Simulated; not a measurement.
# La seen along its three axes

La, hexagonal, space group P6₃/mmc (No. 194), with a = 3.647 Å and c = 5.992 Å. The picture shows the structure after relaxing cell and atoms with PBEsol.

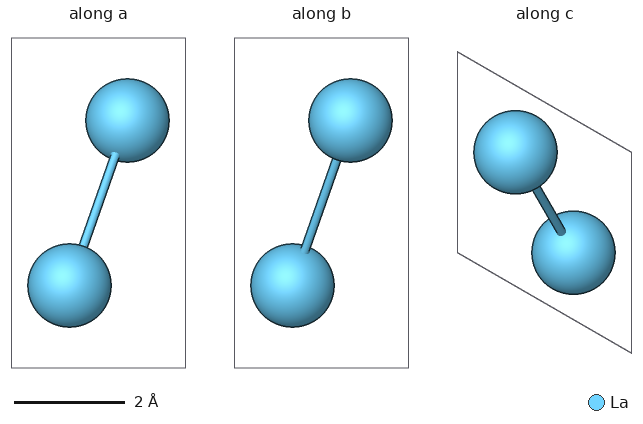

Down c the outline of the cell is a rhombus with angles of 60° and 120°, 3.65 Å on a side. The other two views show the cell's height c = 5.99 Å.

Whether La takes this structure at room conditions isn't tested here.

The underlying crystal structure is not the ambient form of La, or its cell was measured under non-ambient conditions.

Run time: 46 s on 4 threads of Arm Neoverse V2, shared host (cell relaxation, PBEsol, La, 2 atoms, k-mesh 12×12×8, cutoff 420 eV).
